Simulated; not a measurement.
**How fast states decay through Hf2N2O**

Aim: the decay constants that govern tunnelling through Hf2N2O.

Method: PBE DFT, plane waves, PAW files, in the first sound run; inputs show where later runs differ.

## (1) Starting point

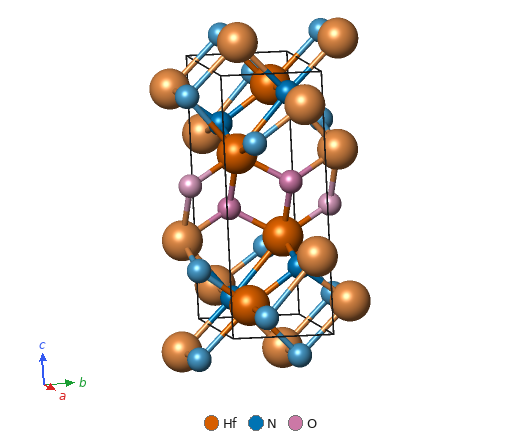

The starting structure, seen slightly off an axis (hafnium orange, nitrogen blue, oxygen pink). Some periodic images of atoms are drawn too.

As a file:

```xyz
10
Lattice="4.2731 0.0000 0.0000 0.0000 3.4371 0.0000 -1.5289 0.0000 8.5433" Properties=species:S:1:pos:R:3 pbc="T T T"
Hf   -0.4614    2.5778    7.6360
Hf    1.0977    2.5778    2.8132
Hf    1.6465    0.8593    5.7301
Hf    3.2057    0.8593    0.9073
N    -0.4149    0.8593    6.4169
N     1.0649    0.8593    0.8303
N     1.6794    2.5778    7.7130
N     3.1591    2.5778    2.1264
O     2.0812    2.5778    4.7921
O     0.6630    0.8593    3.7511
```

## (2) The bulk crystal and its band edges

The energy window and the wavevectors of the next steps follow from the band edges, so these are searched first, off the mesh as well.

Input file input.yaml:

```yaml
crystal:
  lattice:
    - [4.273118, 0.0, 0.0]
    - [0.0, 3.437084, 0.0]
    - [-1.528903, 0.0, 8.543279]
  atoms:
    - { symbol: Hf, position: [0.211813, 0.75, 0.893803] }
    - { symbol: Hf, position: [0.374712, 0.75, 0.32929] }
    - { symbol: Hf, position: [0.625288, 0.25, 0.67071] }
    - { symbol: Hf, position: [0.788187, 0.25, 0.106197] }
    - { symbol: "N", position: [0.171644, 0.25, 0.7511] }
    - { symbol: "N", position: [0.283972, 0.25, 0.097189] }
    - { symbol: "N", position: [0.716028, 0.75, 0.902811] }
    - { symbol: "N", position: [0.828356, 0.75, 0.2489] }
    - { symbol: O, position: [0.68774, 0.75, 0.560924] }
    - { symbol: O, position: [0.31226, 0.25, 0.439076] }
kpoints:
  mp_grid: { grid: [5, 7, 3] }
  band_path: { path: [VBM, CBM], npoints: 30 }
scf:
  occupations: { method: fixed }
hamiltonian:
  xc: pbe
output:
  eigenvalues: true
```

Run with:

```console
$ dft run input.yaml --threads 2 --pin off --max-ram 4096MiB --backend cpu --events-out ev --progress --plain --runs-dir out
```

Numbers of over 12 decimals in the logs are rounded to 6 here.

The program printed:

```text
Engine: dft, aarch64-unknown-linux-gnu
Pseudopotentials: kind: paw
Pseudopotential: Hf, paw, valence charge 26, recommended cutoff 420 eV (normal), Hf.paw
Pseudopotential: N, paw, valence charge 5, recommended cutoff 420 eV (normal), N.paw
Pseudopotential: O, paw, valence charge 6, recommended cutoff 420 eV (normal), O.paw
Functional definition: PBE
  parameter kappa = 0.804
  parameter beta = 0.066725
  exchange = pbe_x(kappa = kappa, mu = beta*pi^2/3)
  correlation = pbe_c(beta = beta)
Crystal: 10 atoms, lattice volume = 125.476 Å³
Basis set: ecut = 420 eV, 2467 PW (Γ)
Bands: 82, of which v1, the nominal top of the filled ones, is band 68 counted from 1 (67 counted from 0)
Symmetry: 4 space group operations
Space group: P21/m (ITA 11), of the structure as read, at distance tolerance 5.0e-5 Å
k-points: 32 of 105
Non-local potential: Hf, projectors of the file, l = 0: 3, l = 1: 2, l = 2: 2, l = 3: 3
Non-local potential: N, projectors of the file, l = 0: 2, l = 1: 2, l = 2: 1
Non-local potential: O, projectors of the file, l = 0: 2, l = 1: 2, l = 2: 1
PAW form: soft (Blöchl's): semilocal exchange-correlation on the pseudo side does not see the compensation charge
PAW one-centre angular grid: Hf, 590 points (default); XC on 64 Gauss nodes
PAW one-centre angular grid: N, 110 points (default); XC on 64 Gauss nodes
PAW one-centre angular grid: O, 110 points (default); XC on 64 Gauss nodes
Initial density: superposition of atomic densities (neutral atoms: chi_scale 0, normalization atom), corrected by the library's trained network
Initial wavefunctions: pseudopotential atomic-orbital guess
Functional: x = pbe(κ = 0.804, μ = 0.219515), c = pbe(β = 0.066725)
SCF iter   1: F=—  HF=-65572.167554 eV  |F-HF|=—  |Δ(HF+E_count)|=         —  Δρ=5.40e-3  dr2=1.43e-1  ethr=1.77e-3  ⟨swp⟩=4.0  Hψ=7268  notcnv=0  defer=357
preconditioner: auto → Resta (q_TF=auto, 2.765 Å⁻¹)  ε∞=5.5  [insulator: Δε(μ)=1.131 eV  Ē_g=17.590 eV  n_scr=44 (ndim 8)  ℏωp=37.5 eV  f_vac=0.065  ε∞_Penn≈5.5]
SCF iter   2: F=—  HF=-65572.145969 eV  |F-HF|=—  |Δ(HF+E_count)|=   2.16e-2  Δρ=2.71e-3  dr2=1.79e-2  ethr=1.05e-4  ⟨swp⟩=2.0  Hψ=3673  notcnv=0  defer=377
SCF iter   3: F=—  HF=-65572.142893 eV  |F-HF|=—  |Δ(HF+E_count)|=   3.08e-3  Δρ=1.12e-3  dr2=4.18e-3  ethr=1.32e-5  ⟨swp⟩=2.3  Hψ=3399  notcnv=0  defer=384
SCF iter   4: F=—  HF=-65572.142221 eV  |F-HF|=—  |Δ(HF+E_count)|=   6.72e-4  Δρ=4.83e-4  dr2=3.08e-4  ethr=3.08e-6  ⟨swp⟩=2.1  Hψ=2999  notcnv=0  defer=384
SCF iter   5: F=—  HF=-65572.142205 eV  |F-HF|=—  |Δ(HF+E_count)|=   1.61e-5  Δρ=1.77e-4  dr2=3.91e-5  ethr=2.26e-7  ⟨swp⟩=2.0  Hψ=4563  notcnv=0  defer=377
SCF iter   6: F=—  HF=-65572.142190 eV  |F-HF|=—  |Δ(HF+E_count)|=   1.48e-5  Δρ=6.79e-5  dr2=6.32e-6  ethr=2.88e-8  ⟨swp⟩=2.0  Hψ=4796  notcnv=0  defer=238
SCF iter   7: F=—  HF=-65572.142190 eV  |F-HF|=—  |Δ(HF+E_count)|=   2.71e-7  Δρ=2.99e-5  dr2=1.45e-6  ethr=4.65e-9  ⟨swp⟩=2.0  Hψ=4042  notcnv=0  defer=238
SCF iter   8: F=—  HF=-65572.142191 eV  |F-HF|=—  |Δ(HF+E_count)|=   9.21e-7  Δρ=2.26e-5  dr2=7.24e-7  ethr=1.06e-9  ⟨swp⟩=2.0  Hψ=4243  notcnv=0  defer=238
SCF iter   9: F=-65572.142191 eV  HF=-65572.142191 eV  |F-HF|=3.86e-8  |Δ(HF+E_count)|=   5.79e-9  Δρ=4.18e-6  dr2=3.14e-8  ethr=7.35e-11  ⟨swp⟩=8.3  Hψ=9891  notcnv=0
SCF 1 converged in 9 iterations: F = -65572.142191 eV  dr2 = 3.14e-8
  greatest PAW one-centre occupation: 0.999 electrons in one spin orbital (limit 2), on the Hf atom at site 2 (counted from 0), in its partial waves of l = 0
NSCF: frozen V_eff on 80 k-points
NSCF: frozen V_eff on 80 k-points
[...]
SCF converged after 9 iterations
Free energy (F): -65572.142191 eV
Harris-Foulkes:  -65572.142191 eV  (|F-HF|=3.86e-8)
Internal energy: -65572.142191 eV  (E = F + TS)
E sigma→0 (E₀):  -65572.142191 eV
Fermi energy:    16.062707 eV
--- Per-component energies (eV) ---
  E_band       = 77.844723
  E_kinetic    = 2559.926695
  E_local      = -23769.909547  (includes V_loc(G=0)·N_el)
  E_nonlocal   = -4694.337957
  E_hartree    = 10998.045733
  E_xc         = -1589.321236
  E_vxc        = -1560.310834  (∫ρ·V_xc dr)
  E_paw        = -28535.202732  (= ΣΔE_a)
  E_vpaw       = 5546.373117  (= ΣTr[D̂ρ^β])
  E_aug_tail   = 0.005341  (compensation charges beyond the density's cutoff)
  E_ewald      = -20541.348487
  E_smearing   = -0.000000  (= −TS)
  E_closure    = -0.000000  (closes the sum)
  Σ components = -65572.142191   (vs F -65572.142191, Δ=0.00e0)
--- Band table (eV; the first three rows and the last of 32) ---
  k-point 0: bands = [... 64 lower, 14.9710, 15.5847, 15.7498, 16.0627, 18.2609, 18.6715, 19.3162, 19.4654, ... 10 higher]
  k-point 1: bands = [... 64 lower, 14.5945, 15.1238, 15.7793, 16.0578, 18.3519, 18.9616, 19.3300, 19.3753, ... 10 higher]
  k-point 2: bands = [... 64 lower, 14.9177, 14.9962, 15.7008, 15.7640, 18.2893, 18.6403, 18.9853, 19.8837, ... 10 higher]
  k-point 31: bands = [... 64 lower, 14.5377, 14.7307, 15.2901, 15.4580, 19.9745, 20.0415, 20.1609, 20.2150, ... 10 higher]
```

The job ended after 3.1 min (2 threads of Arm Neoverse N1, shared host; peak memory 0.63 GiB; 4.3 min of CPU time).

Numbers from this step:

```yaml
free_energy: -65572.1422 eV
fermi_energy: 16.06 eV
gap_on_the_k_mesh: 1.238 eV
gap_on_path: 1.187 eV, by band count; negative where bands overlap
direct_gap_on_path: 1.783 eV
edge_places_on_path: 0, 0.6950 1/A along the path
```

Electronic bands along the path, in eV, zero at the Fermi level (highest filled level under fixed occupations); v1 is the highest filled band, c1 the lowest empty one:

```
point     v4     v3     v2     v1    c1    c2    c3    c4
  VBM  -1.09  -0.48  -0.31   0.00  2.20  2.61  3.25  3.40
  CBM  -1.03  -0.92  -0.90  -0.68  1.19  2.16  3.57  3.91
```

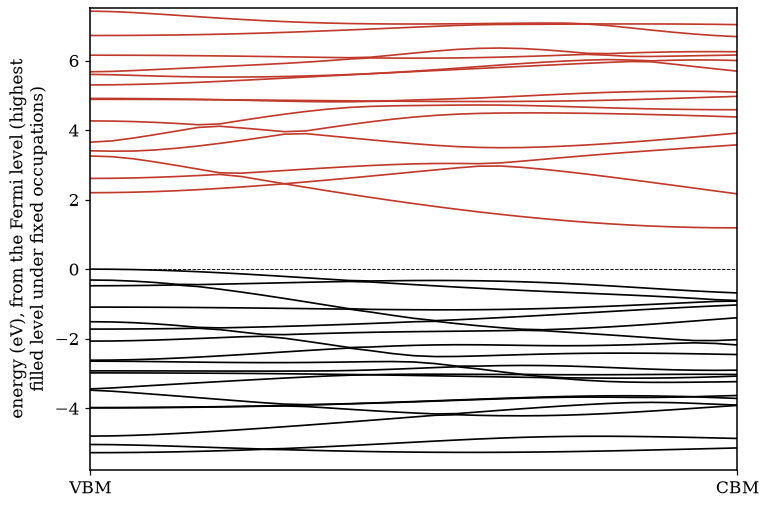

Electronic bands along the path; lines of filled and empty bands in two colours.

The searched edges give 1.19 eV, under the 1.24 eV of the mesh, which misses an edge.

## (3) Decaying states in the gap

This step: PBE DFT, plane waves, PAW files; complex bands by layer matching along the plane's normal.

The same crystal is laid in a cell whose first two vectors span the (100) plane (indices of the standard conventional cell, whose axes can be ordered otherwise than in the bulk input). At fixed energy and wavevector in the plane the solver finds all kz, real and complex. A few wavevectors are listed, (0, 0), (0.3802, 0) and (0.5, 0) in units of the plane's reciprocal vectors; the slowest state needn't be among them.

Input file input.yaml:

```yaml
crystal:
  lattice:
    - [3.437084, 0.0, 0.0]
    - [0.0, 8.6790068819, 0.0]
    - [0.0, -0.7527569708, 4.2062922372]
  atoms:
    - { symbol: Hf, position: [0.75, 0.893803, 0.211813] }
    - { symbol: Hf, position: [0.75, 0.32929, 0.374712] }
    - { symbol: Hf, position: [0.25, 0.67071, 0.625288] }
    - { symbol: Hf, position: [0.25, 0.106197, 0.788187] }
    - { symbol: "N", position: [0.25, 0.7511, 0.171644] }
    - { symbol: "N", position: [0.25, 0.097189, 0.283972] }
    - { symbol: "N", position: [0.75, 0.902811, 0.716028] }
    - { symbol: "N", position: [0.75, 0.2489, 0.828356] }
    - { symbol: O, position: [0.75, 0.560924, 0.68774] }
    - { symbol: O, position: [0.25, 0.439076, 0.31226] }
kpoints:
  mp_grid: { grid: [7, 3, 5] }
scf:
  occupations: { method: fixed }
hamiltonian:
  xc: pbe
output:
  eigenvalues: true
  transmission:
    leads: [[0, 0]]
    kpoints: [[0.0, 0.0], [0.3802, 0.0], [0.5, 0.0]]
    e_range: [-1.0, 2.19]
    de: 0.05
```

The program printed:

```text
[...]
Crystal: 10 atoms, lattice volume = 125.476 Å³
Basis set: ecut = 420 eV, 2467 PW (Γ)
Bands: 82, of which v1, the nominal top of the filled ones, is band 68 counted from 1 (67 counted from 0)
Symmetry: 4 space group operations
[...]
k-points: 32 of 105
[...]
SCF iter   1: F=—  HF=-65572.167491 eV  |F-HF|=—  |Δ(HF+E_count)|=         —  Δρ=5.40e-3  dr2=1.43e-1  ethr=1.77e-3  ⟨swp⟩=4.0  Hψ=7318  notcnv=0  defer=352
[...]
SCF iter   9: F=-65572.142191 eV  HF=-65572.142191 eV  |F-HF|=4.00e-8  |Δ(HF+E_count)|=   1.65e-8  Δρ=4.25e-6  dr2=3.33e-8  ethr=7.35e-11  ⟨swp⟩=8.4  Hψ=10006  notcnv=0
SCF 1 converged in 9 iterations: F = -65572.142191 eV  dr2 = 3.33e-8
[...]
transmission: 6 of 18 steps passed
transmission: 12 of 18 steps passed
transmission: 18 of 18 steps passed
SCF converged after 9 iterations
Free energy (F): -65572.142191 eV
[...]
Internal energy: -65572.142191 eV  (E = F + TS)
E sigma→0 (E₀):  -65572.142191 eV
Fermi energy:    16.062711 eV
[...]
--- Band table (eV; the first three rows and the last of 32) ---
  k-point 0: bands = [... 64 lower, 14.9710, 15.5847, 15.7498, 16.0627, 18.2609, 18.6715, 19.3163, 19.4654, ... 10 higher]
  k-point 1: bands = [... 64 lower, 14.6967, 14.9586, 15.1796, 15.6052, 18.8157, 19.2741, 19.4227, 19.6224, ... 10 higher]
  k-point 2: bands = [... 64 lower, 14.3838, 14.5768, 15.0019, 15.3278, 18.8311, 19.0109, 20.1290, 20.2767, ... 10 higher]
  k-point 31: bands = [... 64 lower, 14.4084, 14.8832, 15.2808, 15.5487, 18.2298, 18.5659, 19.7468, 20.0563, ... 10 higher]
--- Transmission ---
  basis      : 263 plane waves across, 6 finite elements along
  points     : 3, as listed
  energies   : 64 from -1.000000 to 2.150000 eV about the Fermi level, 0.050000 eV apart; the leads are filled to 0.619056 eV, and channels, transmission and decay are at 0.600000 eV
  crystal 0  : N4Hf4O2, at the sites [0, 0], period 4.2063 Å: whole cells are its period
    offset         : up to 0.0000 Å between an atom of the period and one for which it stands
    channels       : 0.000000e0 a spin
    conductance    : none, the energies end too early or step too widely for 300 K: set another output.transmission.e_range or a lower de, or, where they end at an eighth of basis.ecutwfc, a higher one
    slowest decay  : 0.1546 /Å at (0.0000, 0.0000)
```

Run time: 5.8 min. Hardware: 2 threads; peak memory 1.1 GiB.

Numbers from this step:

| Item | Value |
| --- | --- |
| level to which the leads are filled | 0.6191 eV from the Fermi level |
| decay constant at the filling level, zone centre | 0.1546 Å⁻¹ |
| decay constant at the filling level, slowest listed point | 0.1546 Å⁻¹ |

K parallel (0, 0); values up to 1.5 1/Å, a degenerate pair printed once or twice; energies at which all values exceed this have no row. Im kz of the slowest decaying states against energy, zero at the highest filled level on the SCF mesh:

```
energy (eV)  decay 1 (Å⁻¹)  decay 2 (Å⁻¹)  decay 3 (Å⁻¹)  decay 4 (Å⁻¹)
    -1.0000          0.113          0.205          0.352          0.416
    -0.7500          0.199          0.413          0.457          0.552
    -0.5000         0.0833          0.467          0.484          0.553
    -0.2500         0.0787          0.192          0.501          0.503
     0.0000        0.00932          0.159          0.253          0.511
     0.2500          0.104          0.195          0.283          0.517
     0.5000          0.143          0.213          0.298          0.508
     0.7500          0.170          0.219          0.306          0.487
     1.0000          0.191          0.217          0.308          0.466
     1.2500          0.206          0.208          0.304          0.444
     1.5000          0.187          0.221          0.297          0.420
     1.7500          0.158          0.232          0.285          0.393
     2.0000          0.110          0.241          0.267          0.356
```

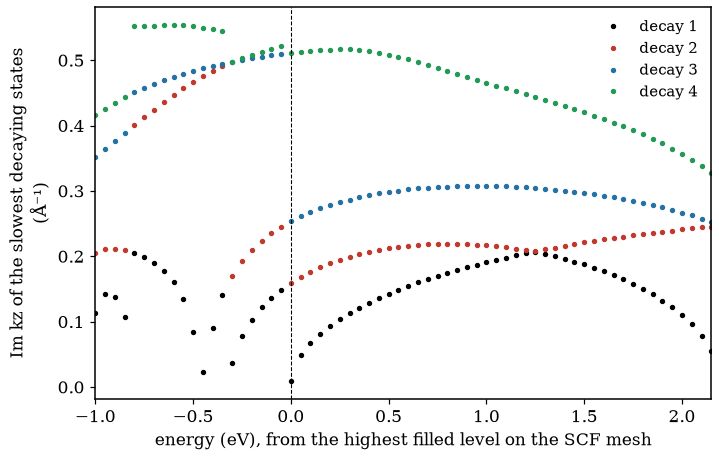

Im kz of the slowest decaying states against energy.

K parallel (0.3802, 0); values up to 1.5 1/Å, a degenerate pair printed once or twice; energies at which all values exceed this have no row. The Im kz of the slowest decaying states by energy, zero at the highest filled level on the SCF mesh:

```
energy (eV)  decay 1 (Å⁻¹)  decay 2 (Å⁻¹)  decay 3 (Å⁻¹)  decay 4 (Å⁻¹)
     -1.000         0.0409          0.126          0.197          0.247
     -0.500         0.0897          0.112          0.165          0.219
      0.000          0.196          0.209          0.250          0.312
      0.500          0.218          0.244          0.300          0.354
      1.000          0.117          0.268          0.287          0.324
      1.500          0.291          0.293          0.332          0.384
      2.000          0.147          0.318          0.327          0.383
```

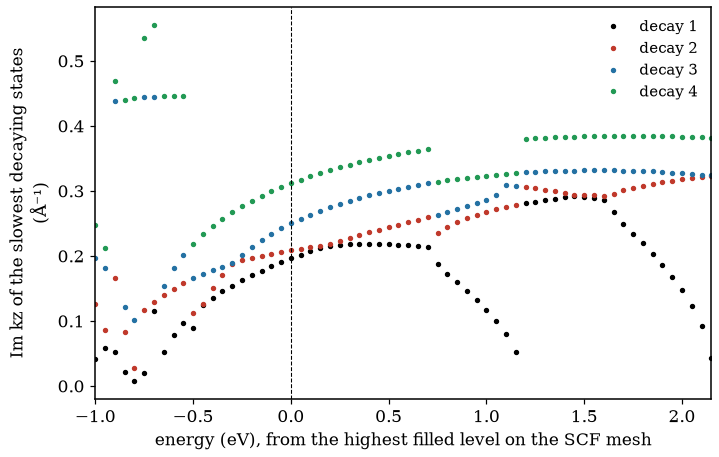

Im kz of the slowest decaying states against energy.

K parallel (0.3802, 0). Re kz of states that move upwards against energy, zero at the highest filled level on the SCF mesh:

```
energy (eV)  channel 1 (Å⁻¹)  channel 2 (Å⁻¹)  channel 3 (Å⁻¹)
     -1.000           -0.178           -0.105            0.239
     -0.800           -0.680            0.386                -
     -0.600           -0.492            0.284                -
     -0.400                -                -                -
     -0.200                -                -                -
      0.000                -                -                -
      0.200                -                -                -
      0.400                -                -                -
      0.600                -                -                -
      0.800                -                -                -
      1.000                -                -                -
      1.200           0.0321                -                -
      1.400            0.128                -                -
      1.600            0.181                -                -
      1.800            0.224                -                -
      2.000            0.262                -                -
```

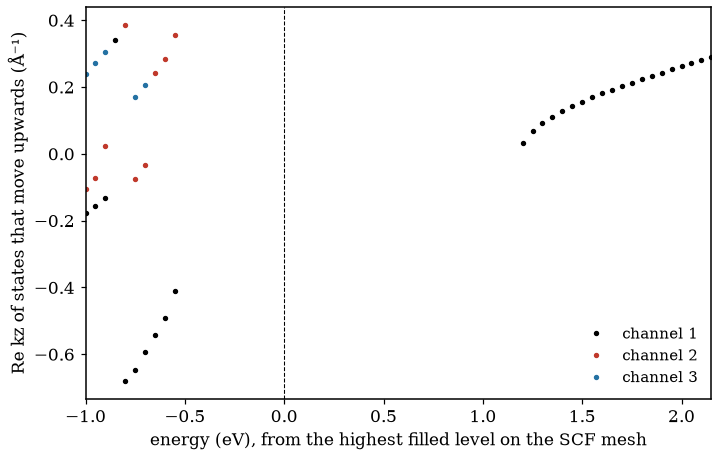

Re kz of states that move upwards against energy.

K parallel (0.5, 0); values up to 1.5 1/Å, a degenerate pair printed once or twice; energies at which all values exceed this have no row. Table of Im kz of the slowest decaying states by energy, zero at the highest filled level on the SCF mesh:

```
energy (eV)  decay 1 (Å⁻¹)  decay 2 (Å⁻¹)  decay 3 (Å⁻¹)  decay 4 (Å⁻¹)
    -1.0000          0.133          0.232          0.292          0.729
    -0.7500         0.0753          0.144          0.297          0.748
    -0.5000          0.152          0.295          0.762           1.02
    -0.2500          0.184          0.198          0.285          0.773
     0.0000          0.246          0.251          0.780          0.938
     0.2500          0.255          0.282          0.784          0.912
     0.5000          0.254          0.306          0.786          0.889
     0.7500          0.247          0.323          0.784          0.868
     1.0000          0.224          0.245          0.334          0.780
     1.2500          0.146          0.279          0.340          0.774
     1.5000          0.294          0.344          0.765          0.810
     1.7500          0.306          0.344          0.753          0.789
     2.0000          0.316          0.341          0.738          0.769
```

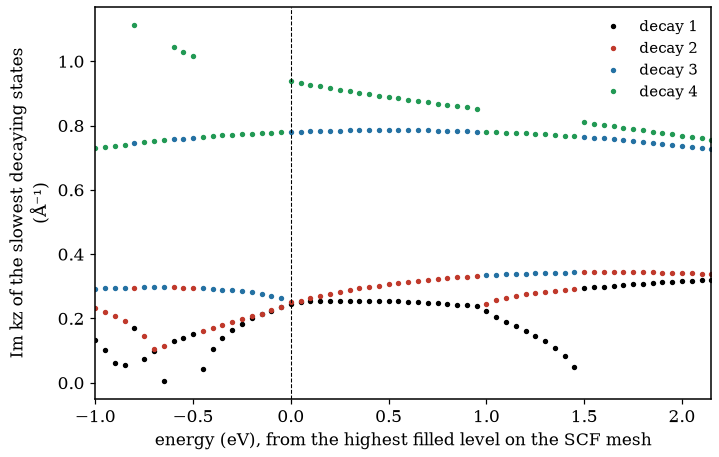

Im kz of the slowest decaying states against energy.

At the listed wavevectors the last open channel is at -0.05 eV and the next at +1.20 eV on the grid. At +0.60 eV, the grid energy nearest the filling level (the middle of the gap on the SCF mesh), the slowest state at the listed wavevectors decays with κ = 0.155 Å⁻¹, its amplitude falling by e over 6.5 Å. Through 1 nm of this crystal that state's transmission falls by exp(−2 × 0.155 Å⁻¹ × 10 Å) = 0.045.

## (4) Decay over the two-dimensional zone

The listed points could miss the slowest state, so one energy near mid-gap is solved on a mesh of 20×8.

Changes to input.yaml since step 3:

```diff
@@ -24,6 +24,2 @@
   eigenvalues: true
-  transmission:
-    leads: [[0, 0]]
-    kpoints: [[0.0, 0.0], [0.3802, 0.0], [0.5, 0.0]]
-    e_range: [-1.0, 2.19]
-    de: 0.05
+  transmission: { leads: [[0, 0]], kmesh: [20, 8], e_range: [0.59, 0.6], de: 0.05 }
```

The program printed:

```text
[...]
Crystal: 10 atoms, lattice volume = 125.476 Å³
Basis set: ecut = 420 eV, 2467 PW (Γ)
Bands: 82, of which v1, the nominal top of the filled ones, is band 68 counted from 1 (67 counted from 0)
Symmetry: 4 space group operations
[...]
k-points: 32 of 105
[...]
SCF iter   1: F=—  HF=-65572.167491 eV  |F-HF|=—  |Δ(HF+E_count)|=         —  Δρ=5.40e-3  dr2=1.43e-1  ethr=1.77e-3  ⟨swp⟩=4.0  Hψ=7318  notcnv=0  defer=352
[...]
SCF iter   9: F=-65572.142191 eV  HF=-65572.142191 eV  |F-HF|=4.00e-8  |Δ(HF+E_count)|=   1.65e-8  Δρ=4.25e-6  dr2=3.33e-8  ethr=7.35e-11  ⟨swp⟩=8.4  Hψ=10006  notcnv=0
SCF 1 converged in 9 iterations: F = -65572.142191 eV  dr2 = 3.33e-8
[...]
transmission: 48 of 330 steps passed
transmission: 72 of 330 steps passed
[...]
transmission: 330 of 330 steps passed
SCF converged after 9 iterations
Free energy (F): -65572.142191 eV
[...]
Internal energy: -65572.142191 eV  (E = F + TS)
E sigma→0 (E₀):  -65572.142191 eV
Fermi energy:    16.062711 eV
[...]
--- Band table (eV; the first three rows and the last of 32) ---
  k-point 0: bands = [... 64 lower, 14.9710, 15.5847, 15.7498, 16.0627, 18.2609, 18.6715, 19.3163, 19.4654, ... 10 higher]
  k-point 1: bands = [... 64 lower, 14.6967, 14.9586, 15.1796, 15.6052, 18.8157, 19.2741, 19.4227, 19.6224, ... 10 higher]
  k-point 2: bands = [... 64 lower, 14.3838, 14.5768, 15.0019, 15.3278, 18.8311, 19.0109, 20.1290, 20.2767, ... 10 higher]
  k-point 31: bands = [... 64 lower, 14.4084, 14.8832, 15.2808, 15.5487, 18.2298, 18.5659, 19.7468, 20.0563, ... 10 higher]
--- Transmission ---
  basis      : 263 plane waves across, 6 finite elements along
  points     : 55, standing for a mesh of 20 x 8
  energies   : 1 from 0.590000 to 0.590000 eV about the Fermi level; the leads are filled to 0.619056 eV, and channels, transmission and decay are at 0.590000 eV
  crystal 0  : N4Hf4O2, at the sites [0, 0], period 4.2063 Å: whole cells are its period
[...]
channels       : 0.000000e0 a spin
    conductance    : none, crystal 0 has no channel at the energies, or these end too early or step too widely for 300 K: set another output.transmission.e_range or a lower de, or, where they end at an eighth of basis.ecutwfc, a higher one
    slowest decay  : 0.1535 /Å at (0.0000, 0.0000)
```

Elapsed: 6.1 min, on 2 threads; peak memory 1 GiB; 8.8 min of CPU time.

Numbers from this step:

```yaml
least_decay_constant_on_the_mesh: 0.1535 Å⁻¹
```

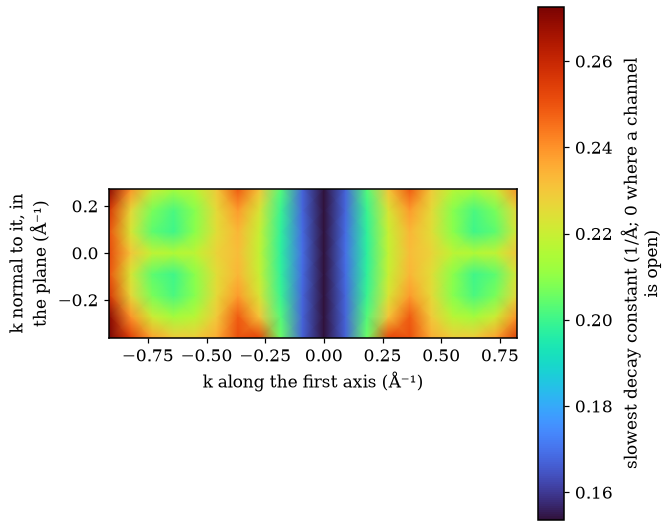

Slowest decay constant (1/Å; 0 where a channel is open) over k1 and k2. At 0.5900 eV from the Fermi level.

The least value on the mesh is 0.153 Å⁻¹ at +0.59 eV. At that energy the listed points give about 0.153 Å⁻¹ by interpolation, so the mesh holds no clearly slower state.

(Part 1 of 2 ends here.)

[Logs are printed without paths, hosts, clocks, repeated set-up lines and the standing remarks that a program may print on its own settings, such as how far it seeks lower states.]

[Hosts, paths, dates, database ids (printed as entryN), source tags and the programs' standing remarks are cut or masked in the printed files.]
